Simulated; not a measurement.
**Run report: BSiH4S, single-point calculation**

System: BSiH4S, multiplicity 2.
Method: UHF-CCSD(T), frozen core/def2-TZVPP.

The geometry is a minimum found at another level. The geometry comes from this level: PBE0-D4/def2-TZVP.

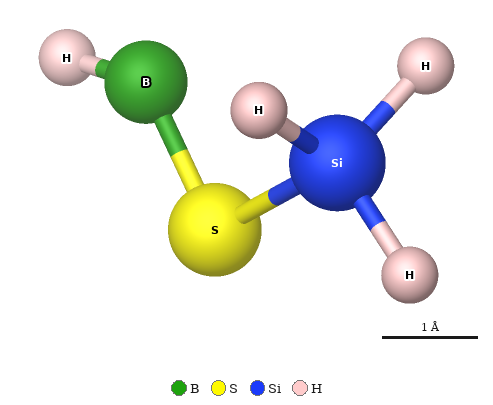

Figure 1. The structure as given in the input (ball-and-stick view, seen at a tilt). Bond lengths as drawn: B–H 1.19 Å, B–S 1.75 Å, H–Si 1.48 to 1.49 Å and S–Si 2.17 Å.

### Input
```yaml
crystal:
  periodic: [false, false, false]
  atoms:
    - {symbol: B, position_ang: [-1.645457, -0.754246, -0.278413]}
    - {symbol: S, position_ang: [-0.172970, -1.265496, 0.508911]}
    - {symbol: Si, position_ang: [0.926103, 0.554844, 0.097423]}
    - {symbol: H, position_ang: [-2.662115, -1.363595, -0.384913]}
    - {symbol: H, position_ang: [1.037847, 0.746594, -1.366177]}
    - {symbol: H, position_ang: [0.239458, 1.702692, 0.731656]}
    - {symbol: H, position_ang: [2.277133, 0.379207, 0.691524]}
basis:
  gaussian: {orbitals: def2-TZVPP}
magnetization: {spin_polarized: true, initial_magnetization: 1}
correlation: {method: ccsd_t}
scf: {omitted_lower_state_checks: [cluster_reference]}
```

Run on 2 threads of Arm Neoverse N1, 45 GiB of memory available, shared host.

Launch command:
```bash
dft run in.yaml --threads 2 --pin off --events-out ev --progress --plain --max-ram 4352MiB
```

### Log
```
Functional definition: HF
  name "HF"
  cite "Fock, Z. Phys. 61, 126 (1930) doi:10.1007/BF01340294"
  parent pbe
  exchange = exact_x
  correlation = 0
these checks for a lower state are left out or cut short: cluster_reference
979 factors; integrals over basis functions are off by at most 9.8e-4 eV
mean field evaluation 1: about -19413.2135 eV, gradient 1.1e1 eV
mean field evaluation 2: about -19413.2199 eV, gradient 1.1e1 eV
mean field evaluation 4: about -19414.8813 eV, gradient 1.8e0 eV
mean field evaluation 8: about -19414.9315 eV, gradient 5.0e-3 eV
mean field -19414.93152035 eV, -713.4855734598 hartree, gradient 2.9e-6 eV, S^2 0.758637; 0 other end points of the search recorded, 0 dependent functions left out
11 core orbitals not correlated: weight in the atoms' cores, before any rotation towards them, 1.000 or more for the frozen orbitals, at most 0.000 for the correlated occupied ones
reference -19414.93152035 eV, -713.4855734598 hartree; 9, 8 occupied and 151, 152 virtual orbitals, 979 factors
second order -10.31683582 eV of doubles, -0.00000000 eV of singles
cycle   1  -11.17209602 eV  change   -8.6e-1 eV  update   8.5e-2
cycle   2  -11.54620781 eV  change   -3.7e-1 eV  update   2.9e-2
cycle   3  -11.61276442 eV  change   -6.7e-2 eV  update   1.5e-2
cycle   4  -11.60820922 eV  change    4.6e-3 eV  update   6.1e-3
cycle   5  -11.60753196 eV  change    6.8e-4 eV  update   2.4e-3
cycle   6  -11.60770800 eV  change   -1.8e-4 eV  update   8.1e-4
cycle   7  -11.60787578 eV  change   -1.7e-4 eV  update   2.9e-4
cycle   8  -11.60799117 eV  change   -1.2e-4 eV  update   1.2e-4
cycle   9  -11.60797478 eV  change    1.6e-5 eV  update   5.4e-5
cycle  10  -11.60795797 eV  change    1.7e-5 eV  update   2.3e-5
cycle  11  -11.60796347 eV  change   -5.5e-6 eV  update   9.7e-6
```

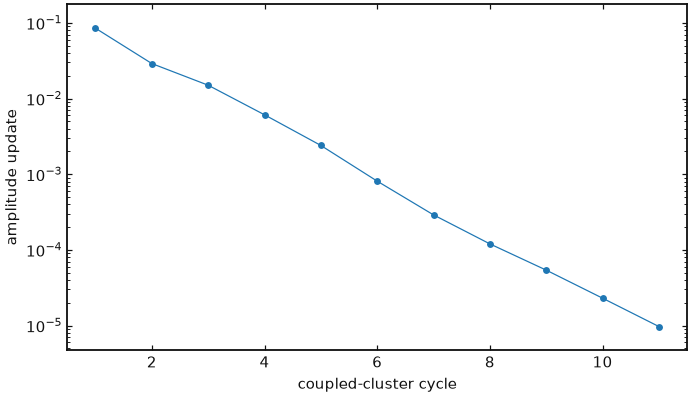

Figure 2. Convergence of the coupled-cluster equations: amplitude update against the coupled-cluster cycle. The residual falls at every step.

```
perturbative correction -0.50570494 eV, -0.0185843138 hartree
Total energy: -19427.04518876 eV, -713.9307425628 hartree
Checks for a lower state left out: cluster_reference
```

### Summary

- outcome: converged
- total energy: −19427.0452 eV
- mean-field energy: −19414.9315 eV
- CCSD correlation: −11.6080 eV
- (T) correction: −0.5057 eV
- T1 diagnostic: 0.017
- ⟨S²⟩: 0.759
- SCF solution under orbital rotations: stable
- wall time: 2.1 min (CPU time 4.1 min)
- peak memory: 3.2 GiB
